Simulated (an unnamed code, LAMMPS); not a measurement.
## Free surface of aqueous Sr2+ and acetate, 4.6 mol of salt per kg of water at 360 K (102 atoms): a reference run and its variants

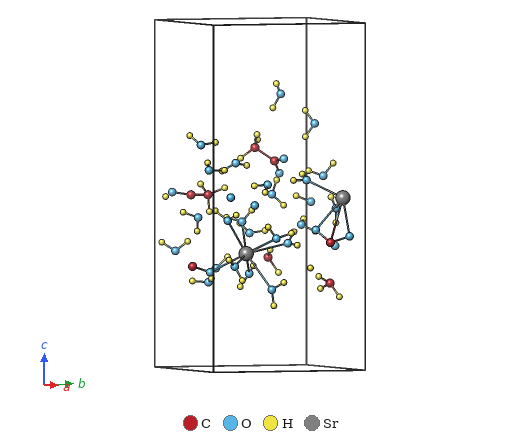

The cell (carbon red, oxygen blue, hydrogen yellow, strontium grey). Bonds to atoms that aren't drawn are left out. Some periodic images of atoms are drawn too.

The cell holds 102 atoms: 8 C, 32 O, 60 H and 2 Sr. Its edges and angles: a = 10.022 Å, b = 10.022 Å, c = 21.418 Å, α = 90.0°, β = 90.0°, γ = 90.0°. 24 H2O, 2 Sr2+, 4 acetate placed at random, at 1.48 g/cm³, as a film with 12 Å of vacuum; overlaps pushed apart, then 10 ps at 400 K with divalent ions of Li, Roberts, Chakravorty and Merz (J. Chem. Theory Comput. 9, 2733 (2013)); MMFF94 bonds, angles, torsions, charges and radii (Halgren, J. Comput. Chem. 17, 490 (1996)) in harmonic and 12-6 forms; SPC/E water (Berendsen, Grigera and Straatsma, J. Phys. Chem. 91, 6269 (1987)). Snapshot after 20 ps at 360 K and fixed volume. Vacuum lies along c.

Geometry: as built.

Reference run: Kohn-Sham DFT, PBE+D3(BJ), PAW (set soft_2), plane waves (unnamed code), cutoff 420 eV, Γ point, fixed occupations.

* r.m.s. force component: 0.7972 eV/Å
* gap (highest filled to lowest empty level): 3.758 eV
* SCF cycles: 9
* time: 37 s on 4 threads of Arm Neoverse N1, shared host

Q: Estimate how much each variant changes the results, and its time and memory.
- functional revPBE+D3(BJ)
- cutoff 300 eV
- support functions low
- k-mesh 2×2×1
- charge +1 (smearing 0.025 eV, spin polarised)
- functional PBE0+D3(BJ)

Each row is set against the plane-wave reference (Kohn-Sham DFT, PBE+D3(BJ), PAW (set soft_2), plane waves; r.m.s. force component 0.797 eV/Å). Energies are set beside the reference only for runs with its functional, potentials and electron count. Times are for 4 threads of Arm Neoverse N1, shared host. The reference's time includes ELF and grids, which some other runs skip.

| run | Δ force, r.m.s. (meV/Å) | share of r.m.s. force (%) | Δ energy (meV/atom) | Δ gap (eV) | cycles | time | host memory (GiB) |
| --- | --- | --- | --- | --- | --- | --- | --- |
| reference | - | - | - | - | 9 | 37 s | 2.0 |
| functional revPBE+D3(BJ) | 54.4 | 6.83 | - | 0.044 | 9 | 34 s | 2.0 |
| cutoff 300 eV | 60.7 | 7.61 | 181 | -0.0285 | 9 | 21 s | 1.3 |
| support functions low | 10.7 | 1.34 | -5.50 | 0.001 | 14 | 3.2 min | 3.7 |
| k-mesh 2×2×1 | 2.27 | 0.285 | -0.241 | -0.0066 | 9 | 2.5 min | 6.0 |
| charge +1 (smearing 0.025 eV, spin polarised) | 96.2 | 12.1 | - | - | 70 | 3.8 min | 3.2 |
| functional PBE0+D3(BJ) | 347 | 43.6 | - | 2.48 | 17 | 7 min | 4.1 |

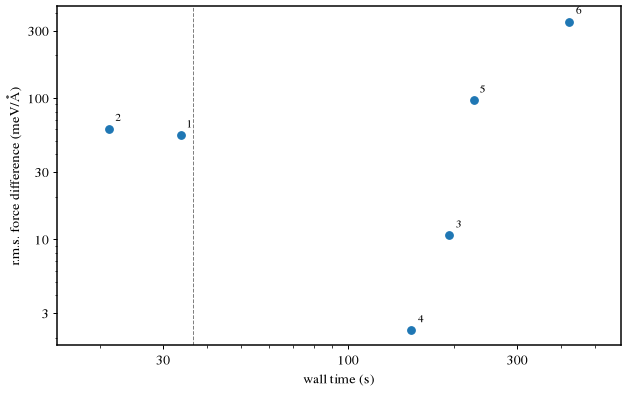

Force difference from the reference against wall time; the dashed line marks the reference's time. Points: 1 functional revPBE+D3(BJ); 2 cutoff 300 eV; 3 support functions low; 4 k-mesh 2×2×1; 5 charge +1 (smearing 0.025 eV, spin polarised); 6 functional PBE0+D3(BJ).

Among the changes of functional, dispersion, potentials or spin set against this reference, functional PBE0+D3(BJ) moves the forces most, by 347 meV/Å r.m.s. (44 %). Among numerical settings the force difference runs from 2.3 meV/Å (k-mesh 2×2×1) to 61 meV/Å (cutoff 300 eV). At 102 atoms the run with support functions low takes roughly 5.3 times the time of plane waves (whose run also made extra analyses, so the like-for-like ratio is larger), in 14 SCF cycles against 9. Differences between support functions and plane waves include what basis error the plane-wave run still has. The gap changes by +2.48 eV with PBE0 (besides, the parameters of the dispersion term change with the functional). 

[Hosts, paths, dates, database ids (printed as entryN), source tags and the programs' standing remarks are cut or masked in the printed files.]

[The MMFF94 radii named for the starting cell were scaled by 0.96; in molecules described by MMFF94, hydrogen bound to N, O or S took a small fixed 12-6 site in their place.]
